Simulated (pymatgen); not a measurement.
# BiPO₄ seen with X-rays and with neutrons

BiPO₄ in the monoclinic space group P2₁/m; a = 4.709 Å, b = 7.073 Å, c = 4.871 Å and β = 96.2°. The two patterns below are simulations from the same structure, for Cr Kα radiation (2.2910 Å) and neutrons of 1.594 Å (without magnetic scattering). The axis Q = 4π sin θ/λ doesn’t depend on the wavelength, so lines of the same planes stand at the same place.

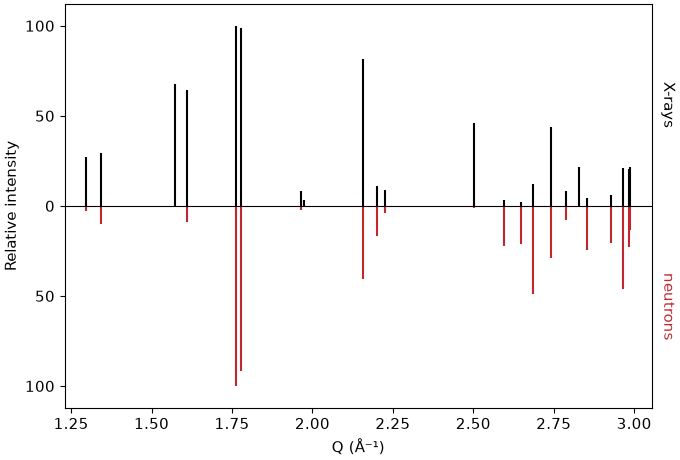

(101̄), at d = 3.565 Å, is the strongest line with both in the range shown. (200) goes from 12 % with X-rays to 49 % with neutrons. (110) goes from 65 % with X-rays to 9 % with neutrons. X-rays scatter from electrons, so Bi with 83 of them outweighs O with 8, and the atoms' scattering falls off towards high Q. Neutrons scatter from nuclei, without such a fall-off, and with scattering lengths that have nothing to do with the number of electrons: 8.5 fm for Bi, 5.1 fm for P and 5.8 fm for O. The X-ray pattern was computed with B factors of 0.6 to 1.2 Å², the neutron pattern with B factors of 0.8 to 1.2 Å². Both patterns are scaled to their strongest line in the range shown; lines under about 1 % are missing.

What the underlying runs cost (pymatgen, BiPO4), all on 1 thread of Arm Neoverse V1, shared host:

| run | wall time |
| --- | --- |
| X-ray powder pattern | 1.7 s |
| neutron powder pattern | 1.5 s |
